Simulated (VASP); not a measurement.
**Converging a slab model of a single sheet of Te2Mo**

How far does the level below the vacuum of a single sheet of Te2Mo depend on the numerical settings, and how far on the functional?

Main program and level: VASP 6.6.1; PBEsol, no spin polarisation; plane waves and PAW (Te, Mo), in the first sound run; inputs show where later runs differ.

## (1) The structure

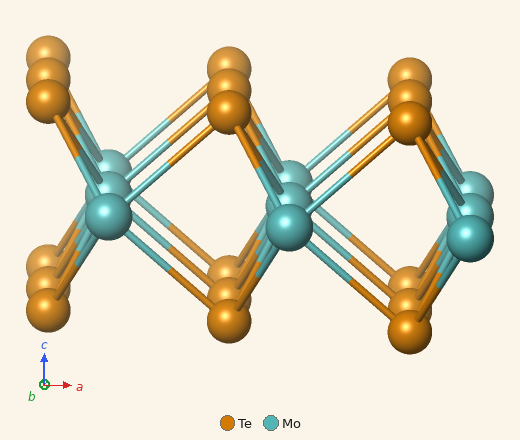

The cell as given, nearly edge on (tellurium orange, molybdenum teal). 3×3×1 cells are drawn.

The cell holds 3 atoms: 2 Te and 1 Mo. Its edges and angles: a = 3.560 Å, b = 3.560 Å, c = 18.579 Å, α = 90.0°, β = 90.0°, γ = 120.0°. It derives from Te2Mo. 1 sheet cut from a layered arrangement of the crystal. Vacuum lies along c.

## (2) The base run

The base run sets the number that all others are held against.

Contents of INCAR:

```
SYSTEM = Te2Mo
PREC = Normal
ENCUT = 350
EDIFF = 1E-06
NELM = 120
ISMEAR = 0
SIGMA = 0.05
LREAL = .FALSE.
ALGO = Normal
GGA = PS
NBANDS = 15
LASPH = .TRUE.
LORBIT = 11
LWAVE = .FALSE.
LCHARG = .FALSE.
KPAR = 4
IDIPOL = 3
LDIPOL = .TRUE.
DIPOL = 0.5 0.5 0.5
LVHAR = .TRUE.
LVACPOTAV = .TRUE.
NEDOS = 1500
```

Contents of POSCAR:

```
Te2Mo
1.0
    3.5603917380      0.0000000000      0.0000000000
   -1.7801958690      3.0833896920      0.0000000000
    0.0000000000      0.0000000000     18.5794796398
Te Mo
2 1
Direct
    0.3333333330      0.6666666670      0.5963288450
    0.3333333330      0.6666666670      0.4036711550
    0.6666666670      0.3333333330      0.5000483150
```

Contents of KPOINTS:

```
Automatic mesh
0
Gamma
9 9 1
0 0 0
```

The projector-augmented-wave data sets are Te and Mo (PBE family, release 64).

Started as:

```
$ mpirun -np 4 vasp_std
```

Log:

```text
[banner, memory and clock lines left out]
running    4 mpi-ranks, on    1 nodes
 distrk:  each k-point on    1 cores,    4 groups
 distr:  one band on    1 cores,    1 groups

 POSCAR found type information on POSCAR TeMo
 POSCAR found :  2 types and       3 ions
|                                                                             |
|               ----> ADVICE to this user running VASP <----                  |
|                                                                             |
|     You enforced a specific xc type in the INCAR file but a different       |
|     [... a line on the potential file left out ...]
|     I HOPE YOU KNOW WHAT YOU ARE DOING!                                     |
|                                                                             |

 LDA part: xc-table for (Slater+PW92), standard interpolation
 POSCAR, INCAR and KPOINTS ok, starting setup
 FFT: planning ... GRIDC
 FFT: planning ... GRID_SOFT
 FFT: planning ... GRID
 WAVECAR not read
 entering main loop
       N       E                     dE             d eps       ncg     rms          rms(c)
DAV:   1     0.923352757621E+02    0.92335E+02   -0.47624E+03   360   0.637E+02
DAV:   2    -0.117295458102E+02   -0.10406E+03   -0.97988E+02   512   0.141E+02
DAV:   3    -0.201912943217E+02   -0.84617E+01   -0.83544E+01   493   0.475E+01
DAV:   4    -0.204140822318E+02   -0.22279E+00   -0.22259E+00   480   0.938E+00
DAV:   5    -0.204181983041E+02   -0.41161E-02   -0.41160E-02   565   0.122E+00    0.159E+01
DAV:   6    -0.199255312769E+02    0.49267E+00   -0.27110E+00   402   0.996E+00    0.645E+00
DAV:   7    -0.198943125582E+02    0.31219E-01   -0.26203E+00   423   0.111E+01    0.521E+00
DAV:   8    -0.196049853489E+02    0.28933E+00   -0.46399E-01   409   0.501E+00    0.133E+00
DAV:   9    -0.196020273811E+02    0.29580E-02   -0.11442E-01   458   0.198E+00    0.605E-01
DAV:  10    -0.195988780635E+02    0.31493E-02   -0.86719E-03   458   0.707E-01    0.186E-01
DAV:  11    -0.195988091780E+02    0.68886E-04   -0.10074E-03   479   0.194E-01    0.206E-01
DAV:  12    -0.195988171616E+02   -0.79836E-05   -0.45923E-04   416   0.133E-01    0.470E-02
DAV:  13    -0.195988405052E+02   -0.23344E-04   -0.37013E-04   444   0.947E-02    0.548E-02
DAV:  14    -0.195989133837E+02   -0.72879E-04   -0.32153E-05   402   0.375E-02    0.190E-02
DAV:  15    -0.195989628962E+02   -0.49512E-04   -0.23932E-05   423   0.278E-02    0.231E-02
DAV:  16    -0.195989871471E+02   -0.24251E-04   -0.61827E-06   374   0.132E-02    0.722E-03
DAV:  17    -0.195990039414E+02   -0.16794E-04   -0.43767E-06   414   0.779E-03    0.534E-03
DAV:  18    -0.195990263324E+02   -0.22391E-04   -0.89852E-07   387   0.459E-03    0.278E-03
DAV:  19    -0.195990443014E+02   -0.17969E-04   -0.19893E-06   382   0.455E-03    0.446E-03
DAV:  20    -0.195990562778E+02   -0.11976E-04   -0.62237E-07   316   0.416E-03    0.143E-03
DAV:  21    -0.195990661183E+02   -0.98405E-05   -0.63418E-07   352   0.260E-03    0.560E-04
DAV:  22    -0.195990677590E+02   -0.16406E-05   -0.87500E-08   285   0.128E-03    0.489E-04
DAV:  23    -0.195990683154E+02   -0.55646E-06   -0.30666E-08   306   0.542E-04
|                                                                             |
|           W    W    AA    RRRRR   N    N  II  N    N   GGGG   !!!           |
|           W    W   A  A   R    R  NN   N  II  NN   N  G    G  !!!           |
|           W    W  A    A  R    R  N N  N  II  N N  N  G       !!!           |
|           W WW W  AAAAAA  RRRRR   N  N N  II  N  N N  G  GGG   !            |
|           WW  WW  A    A  R   R   N   NN  II  N   NN  G    G                |
|           W    W  A    A  R    R  N    N  II  N    N   GGGG   !!!           |
|                                                                             |
|     Did not find any points to average over, which means that no vacuum     |
|     field-free region was found. Please increase the size of  your cell     |
|     in the dimension of the dipole correction to obtain accurate            |
|     workfunction values.                                                    |
|                                                                             |

   1 F= -.19599068E+02 E0= -.19599068E+02  d E =-.518958E-11
```

Wall time 4 s (4 MPI ranks of Intel Xeon 6975P-C (Granite Rapids), shared host); peak memory 0.65 GiB.

The logs omit lines about the potential files and the build; timing stands in the text.

From OUTCAR (step 2):

```text
ion  position               nearest neighbor table
   1  0.333  0.667  0.596-   3 2.72   3 2.72   3 2.72   2 3.58
   2  0.333  0.667  0.404-   3 2.73   3 2.73   3 2.73   1 3.58
   3  0.667  0.333  0.500-   1 2.72   1 2.72   1 2.72   2 2.73   2 2.73   2 2.73

  LATTYP: Found a hexagonal cell.
 ALAT       =     3.5603917380
 C/A-ratio  =     5.2183807308

 Subroutine GETGRP returns: Found  6 space group operations
 (whereof  6 operations were pure point group operations)

The static configuration has the point symmetry C_3v.

 Found     12 irreducible k-points:

   k-points           NKPTS =     12   k-points in BZ     NKDIM =     12   number of bands    NBANDS=     15

   dimension x,y,z NGX =    16 NGY =   16 NGZ =   90
   dimension x,y,z NGXF=    32 NGYF=   32 NGZF=  180

   ENCUT  =  350.0 eV  25.72 Ry    5.07 a.u.   5.43  5.43 28.34*2*pi/ulx,y,z

   NELECT =      18.0000    total number of electrons

 k-points in reciprocal lattice and weights: Automatic mesh
   0.00000000  0.00000000  0.00000000       0.012
   0.11111111  0.00000000  0.00000000       0.074
   0.22222222  0.00000000  0.00000000       0.074
   0.33333333  0.00000000  0.00000000       0.074
   0.44444444  0.00000000  0.00000000       0.074
   0.11111111  0.11111111  0.00000000       0.074
   0.22222222  0.11111111  0.00000000       0.148
   0.33333333  0.11111111  0.00000000       0.148
   0.44444444  0.11111111  0.00000000       0.074
   0.22222222  0.22222222  0.00000000       0.074
   0.33333333  0.22222222  0.00000000       0.148
   0.33333333  0.33333333  0.00000000       0.025

 dipolmoment           0.000000      0.000000      0.000149 electrons x Angstroem

 average (electrostatic) potential at core
       1 -94.5399       2 -94.5414       3 -43.6881

 E-fermi :  -0.5119

 k-point     1 :       0.0000    0.0000    0.0000
  band No.  band energies     occupation
    ...
      5      -2.4233      2.00000
      6      -2.3332      2.00000
      7      -1.6294      2.00000
      8      -1.6294      2.00000
      9      -1.1155      2.00000
     10       2.3727      0.00000
     11       2.3727      0.00000
     12       2.6506      0.00000
     13       2.6506      0.00000
     14       3.6036      0.00000
    ...

 k-point     2 :       0.1111    0.0000    0.0000
  band No.  band energies     occupation
    ...
      5      -2.6841      2.00000
      6      -2.2866      2.00000
      7      -1.8427      2.00000
      8      -1.4620      2.00000
      9      -1.1465      2.00000
     10       1.7693      0.00000
     11       1.8173      0.00000
     12       2.3050      0.00000
     13       2.5099      0.00000
     14       3.8624      0.00000
    ...

 k-point     3 :       0.2222    0.0000    0.0000
  band No.  band energies     occupation
    ...
      5      -3.3816      2.00000
      6      -2.3043      2.00000
      7      -1.9170      2.00000
      8      -1.6718      2.00000
      9      -1.3783      2.00000
     10       0.9249      0.00000
     11       1.4395      0.00000
     12       1.6169      0.00000
     13       2.7550      0.00000
     14       4.3668      0.00000
    ...

  Total       -1.7894226     -1.7894226     -0.8043629      0.0000000      0.0000000      0.0000000
  in kB      -14.0560650    -14.0560649     -6.3183379      0.0000000      0.0000000      0.0000000
  external PRESSURE =     -11.4768226 kB  Pullay stress =       0.0000000 kB

  energy-cutoff  :      350.00
  volume of cell :      203.97
      direct lattice vectors                 reciprocal lattice vectors
     3.560391738  0.000000000  0.000000000     0.280867970  0.162159198  0.000000000
    -1.780195869  3.083389692  0.000000000     0.000000000  0.324318396  0.000000000
     0.000000000  0.000000000 18.579479640     0.000000000  0.000000000  0.053822821

 POSITION                                       TOTAL-FORCE (eV/Angst)
 -----------------------------------------------------------------------------------
     -0.00000      2.05559     11.07948         0.000000      0.000000     -0.200815
     -0.00000      2.05559      7.50000         0.000000     -0.000000      0.219810
      1.78020      1.02780      9.29064        -0.000000      0.000000     -0.018994
 -----------------------------------------------------------------------------------
    total drift:                                0.000001     -0.000000      0.000017

  FREE ENERGIE OF THE ION-ELECTRON SYSTEM (eV)
  ---------------------------------------------------
  free  energy   TOTEN  =       -19.5990683154 eV

  energy  without entropy=      -19.5990683154  energy(sigma->0) =      -19.59906832

 vacuum level on the upper side and lower side of the slab         4.271         4.269

 total charge
# of ion       s       p       d       tot
------------------------------------------
    1        1.384   1.971   0.059   3.414
    2        1.384   1.971   0.059   3.413
    3        0.356   0.432   4.359   5.147
--------------------------------------------------
tot          3.124   4.374   4.476  11.974

[... 3 further parts left out ...]
```

This run has no spin polarisation, although Mo can carry a moment. The gap is read on the k-mesh alone, so it is an upper bound where the band edges lie off the mesh. The PAW data sets were made with PBE, which is usual practice but a small mismatch for other functionals. The data set Mo keeps the semicore shell frozen, which is cheaper and a little less accurate.

This step gave:

- electronic cycles: 23
- electrons: 18
- free energy (TOTEN): -19.60 eV
- Fermi energy: -0.5119 eV
- metallic: no
- dipole moment: 0, 0, 1.49e-4 e·Å
- vacuum levels: 4.271, 4.269 eV
- ionisation potentials of the upper and lower face: 4.999, 4.997 eV
- electron affinities of the upper and lower face: 3.957, 3.955 eV
- highest filled level below the vacuum: 4.999 eV
- gap on the k-mesh: 1.042 eV
- least direct gap on the k-mesh: 1.042 eV

Zero at the Fermi level. Table of planar average of the electrostatic potential by height:

| height (Å) | planar average of the electrostatic potential (eV) |
| --- | --- |
| 0 | 4.78 |
| 1 | 4.78 |
| 2 | 4.78 |
| 3 | 4.78 |
| 4 | 4.78 |
| 5 | 4.72 |
| 6 | 3.80 |
| 7 | -10.7 |
| 8 | -11.6 |
| 9 | -5.28 |
| 10 | -3.69 |
| 11 | -17.8 |
| 12 | -0.280 |
| 13 | 4.48 |
| 14 | 4.76 |
| 15 | 4.78 |
| 16 | 4.78 |
| 17 | 4.78 |
| 18 | 4.78 |

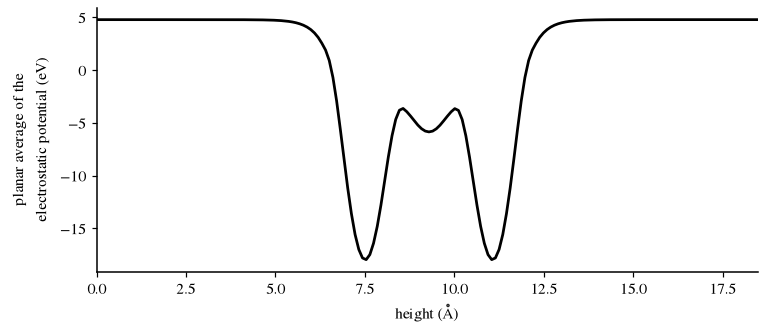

Planar average of the electrostatic potential, plotted against height.

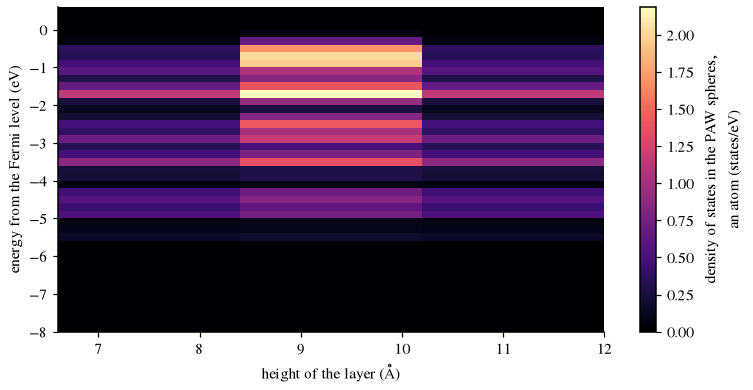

Density of states in the PAW spheres, an atom over height of the layer and energy from the Fermi level.

Force by atom:

| atom | x (eV/Å) | y (eV/Å) | z (eV/Å) | size |
| --- | --- | --- | --- | --- |
| Te1 | 0.000 | 0.000 | -0.201 | 0.201 |
| Te2 | 0.000 | 0.000 | 0.220 | 0.220 |
| Mo3 | 0.000 | 0.000 | -0.019 | 0.019 |

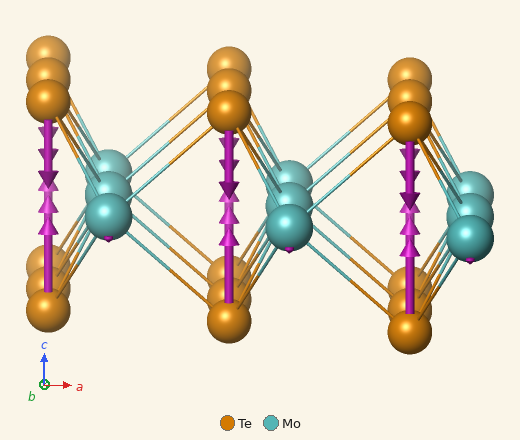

Force as arrows, the longest 0.220 eV/Å. 3×3×1 cells are drawn.

The highest filled level lies 5.00 eV below the vacuum at the upper face.

The map of layer states is cut here 0.5 eV above the Fermi level, so it leaves out the states above that.

## (3) Another mesh, mesh points along a 3, k-mesh 3×3×1

The mesh decides how well the Fermi level or the band edge is found.

INCAR, as its differences from that of step 2:

```diff
@@ -15,3 +15,3 @@
 LCHARG = .FALSE.
-KPAR = 4
+NCORE = 4
 IDIPOL = 3
@@ -21,2 +21 @@
 LVACPOTAV = .TRUE.
-NEDOS = 1500
```

POSCAR is that of step 2.

Contents of KPOINTS:

```
Automatic mesh
0
Gamma
3 3 1
0 0 0
```

Started as:

```
$ mpirun -np 4 vasp_std
```

Log:

```text
[banner, memory and clock lines left out]
running    4 mpi-ranks, on    1 nodes
 distrk:  each k-point on    4 cores,    1 groups
 distr:  one band on    4 cores,    1 groups

 POSCAR found type information on POSCAR TeMo
 POSCAR found :  2 types and       3 ions
 [... a notice as in an earlier step ...]

 LDA part: xc-table for (Slater+PW92), standard interpolation
 POSCAR, INCAR and KPOINTS ok, starting setup
 FFT: planning ... GRIDC
 FFT: planning ... GRID_SOFT
 FFT: planning ... GRID
 WAVECAR not read
 entering main loop
       N       E                     dE             d eps       ncg     rms          rms(c)
DAV:   1     0.810819317787E+02    0.81082E+02   -0.48501E+03    90   0.650E+02
DAV:   2    -0.121823365806E+02   -0.93264E+02   -0.85568E+02   119   0.133E+02
DAV:   3    -0.202134611240E+02   -0.80311E+01   -0.79162E+01   132   0.472E+01
DAV:   4    -0.204593036950E+02   -0.24584E+00   -0.24549E+00   106   0.962E+00
DAV:   5    -0.204637910030E+02   -0.44873E-02   -0.44865E-02   134   0.116E+00    0.156E+01
DAV:   6    -0.200059027966E+02    0.45789E+00   -0.26789E+00   111   0.846E+00    0.615E+00
DAV:   7    -0.200336642624E+02   -0.27761E-01   -0.34444E+00   104   0.986E+00    0.514E+00
DAV:   8    -0.197295857794E+02    0.30408E+00   -0.40283E-01   104   0.505E+00    0.127E+00
DAV:   9    -0.197280830807E+02    0.15027E-02   -0.10593E-01   118   0.176E+00    0.554E-01
DAV:  10    -0.197255241341E+02    0.25589E-02   -0.10810E-02   111   0.654E-01    0.157E-01
DAV:  11    -0.197253859524E+02    0.13818E-03   -0.11626E-03   118   0.212E-01    0.121E-01
DAV:  12    -0.197254639041E+02   -0.77952E-04   -0.34264E-04    97   0.999E-02    0.381E-02
DAV:  13    -0.197254516128E+02    0.12291E-04   -0.42139E-04   118   0.932E-02    0.395E-02
DAV:  14    -0.197255504846E+02   -0.98872E-04   -0.31236E-05   104   0.357E-02    0.596E-03
DAV:  15    -0.197255732778E+02   -0.22793E-04   -0.11261E-05    97   0.160E-02    0.113E-02
DAV:  16    -0.197256103627E+02   -0.37085E-04   -0.96019E-06    90   0.142E-02    0.721E-03
DAV:  17    -0.197256230252E+02   -0.12662E-04   -0.28684E-06   103   0.732E-03    0.272E-03
DAV:  18    -0.197256488145E+02   -0.25789E-04   -0.42834E-06   104   0.910E-03    0.490E-03
DAV:  19    -0.197256646458E+02   -0.15831E-04   -0.82917E-07    88   0.448E-03    0.192E-03
DAV:  20    -0.197256760739E+02   -0.11428E-04   -0.69075E-07    81   0.233E-03    0.832E-04
DAV:  21    -0.197256784212E+02   -0.23473E-05   -0.14088E-07    73   0.121E-03    0.421E-04
DAV:  22    -0.197256792083E+02   -0.78710E-06   -0.40719E-08    66   0.639E-04
 [... a notice as in an earlier step ...]

   1 F= -.19725679E+02 E0= -.19725679E+02  d E =-.151687E-14
```

Elapsed: 2.2 s, on 4 MPI ranks; peak memory 0.41 GiB.

Parts of OUTCAR (step 3):

```text
The static configuration has the point symmetry C_3v.

 Found      3 irreducible k-points:

   k-points           NKPTS =      3   k-points in BZ     NKDIM =      3   number of bands    NBANDS=     15

   NELECT =      18.0000    total number of electrons

 dipolmoment           0.000000      0.000000      0.000173 electrons x Angstroem

 E-fermi :  -0.3045

 k-point     1 :       0.0000    0.0000    0.0000
  band No.  band energies     occupation
    ...
      5      -2.2885      2.00000
      6      -2.2885      2.00000
      7      -1.5562      2.00000
      8      -1.5562      2.00000
      9      -1.0787      2.00000
     10       2.3846      0.00000
     11       2.3846      0.00000
     12       2.6819      0.00000
     13       2.6819      0.00000
     14       3.5961      0.00000
    ...

 k-point     2 :       0.3333    0.0000    0.0000
  band No.  band energies     occupation
    ...
      5      -4.1664      2.00000
      6      -2.6895      2.00000
      7      -2.0746      2.00000
      8      -1.5713      2.00000
      9      -1.3702      2.00000
     10       0.8654      0.00000
     11       1.1266      0.00000
     12       2.0034      0.00000
     13       2.9508      0.00000
     14       4.8205      0.00000
    ...

  Total       -1.9110852     -1.9110852     -1.4231745      0.0000000      0.0000000      0.0000000
  in kB      -15.0117347    -15.0117347    -11.1791551      0.0000000      0.0000000      0.0000000
  external PRESSURE =     -13.7342082 kB  Pullay stress =       0.0000000 kB

 POSITION                                       TOTAL-FORCE (eV/Angst)
 -----------------------------------------------------------------------------------
     -0.00000      2.05559     11.07948        -0.000000     -0.000000     -0.373963
     -0.00000      2.05559      7.50000        -0.000000      0.000000      0.392496
      1.78020      1.02780      9.29064         0.000000     -0.000000     -0.018533
 -----------------------------------------------------------------------------------
    total drift:                                0.000001     -0.000000      0.000012

  FREE ENERGIE OF THE ION-ELECTRON SYSTEM (eV)
  ---------------------------------------------------
  free  energy   TOTEN  =       -19.7256792083 eV

  energy  without entropy=      -19.7256792083  energy(sigma->0) =      -19.72567921

 vacuum level on the upper side and lower side of the slab         4.263         4.260

 total charge
# of ion       s       p       d       tot
------------------------------------------
    1        1.385   1.965   0.057   3.408
    2        1.385   1.965   0.057   3.407
    3        0.350   0.418   4.396   5.163
--------------------------------------------------
tot          3.120   4.348   4.510  11.978

[... 6 parts as in an earlier step ...]

[... 3 further parts left out ...]
```

A gap read on the k-mesh alone can miss the band edges.

This step gave:

```
electronic cycles                                 : 22
free energy (TOTEN)                               : -19.73 eV
Fermi energy                                      : -0.3045 eV
dipole moment                                     : 0, 0, 1.73e-4 e·Å
vacuum levels                                     : 4.263, 4.26 eV
ionisation potentials of the upper and lower face : 4.837, 4.834 eV
electron affinities of the upper and lower face   : 3.855, 3.852 eV
highest filled level below the vacuum             : 4.837 eV
gap on the k-mesh                                 : 0.9823 eV
least direct gap on the k-mesh                    : 0.9823 eV
```

Force by atom:

| atom | x (eV/Å) | y (eV/Å) | z (eV/Å) | size |
| --- | --- | --- | --- | --- |
| Te1 | 0.000 | 0.000 | -0.374 | 0.374 |
| Te2 | 0.000 | 0.000 | 0.392 | 0.392 |
| Mo3 | 0.000 | 0.000 | -0.019 | 0.019 |

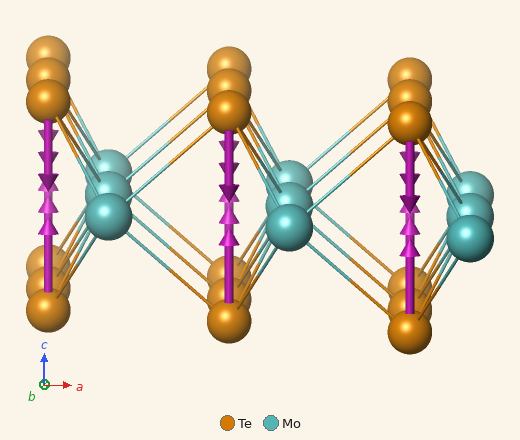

Force as arrows, the longest 0.392 eV/Å. 3×3×1 cells are drawn.

Against the base run its depth below the vacuum changes by -0.16 eV and the energy by -42.2 meV an atom.

(Part 1 of 4 ends here.)

[Lines on the potential files, build, host, timing and source positions are cut from VASP's logs without a mark.]

[Logs are printed without paths, hosts, clocks, repeated set-up lines and the standing remarks that a program may print on its own settings, such as how far it seeks lower states.]

[Hosts, paths, dates, database ids (printed as entryN), source tags and the programs' standing remarks are cut or masked in the printed files.]

[Runs that stopped without an error message from VASP are left out.]

[In band tables of VASP the shares of atoms and orbitals are scaled to a sum of 1 inside the atoms' spheres.]
